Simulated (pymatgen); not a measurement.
# X-ray and neutron powder patterns of Be₂Ag

Be₂Ag in the cubic space group Fd3̄m, a = 6.287 Å. The two patterns below are simulations from the same structure, for X-rays of 0.6887 Å and neutrons of 1 Å (without magnetic scattering). The axis Q = 4π sin θ/λ doesn’t depend on the wavelength, so lines of the same planes stand at the same place.

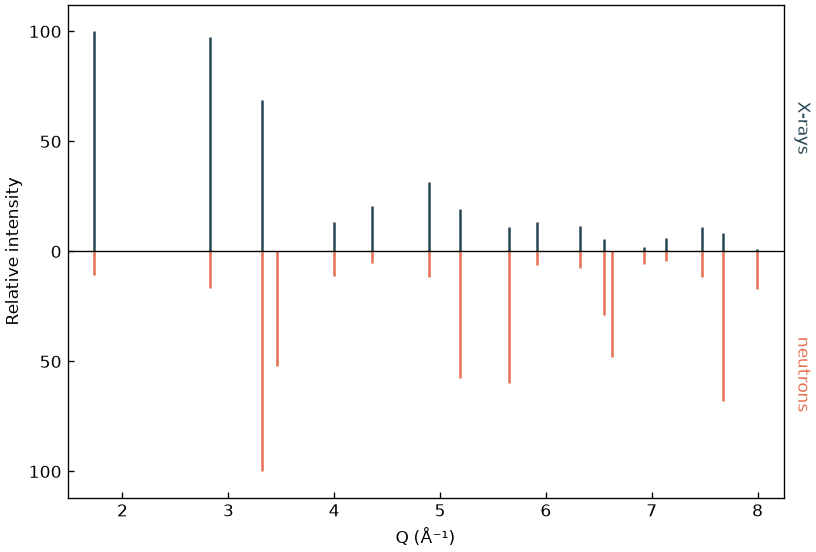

In the range that both cover, (111) (d = 3.630 Å) is the strongest line with X-rays and (311) (d = 1.896 Å) with neutrons. (731) goes from 8 % with X-rays to 68 % with neutrons. (111) goes from 100 % with X-rays to 11 % with neutrons. X-rays scatter from electrons, so Ag with 47 of them outweighs Be with 4, and the atoms' scattering falls off towards high Q. Neutrons scatter from nuclei, without such a fall-off, and with scattering lengths that have nothing to do with the number of electrons: 5.9 fm for Ag and 7.8 fm for Be. The X-ray pattern was computed with B factors of 0.6 to 1.2 Å², the neutron pattern with the atoms at rest. Both patterns are scaled to their strongest line in the range shown; lines under about 2 % are missing.

Measured cost of the runs behind these results (pymatgen, Be2Ag), all on 1 thread of Intel Xeon Platinum 8488C (Sapphire Rapids), shared host:

| run | wall time |
| --- | --- |
| X-ray powder pattern | 3.3 s |
| neutron powder pattern | 3 s |
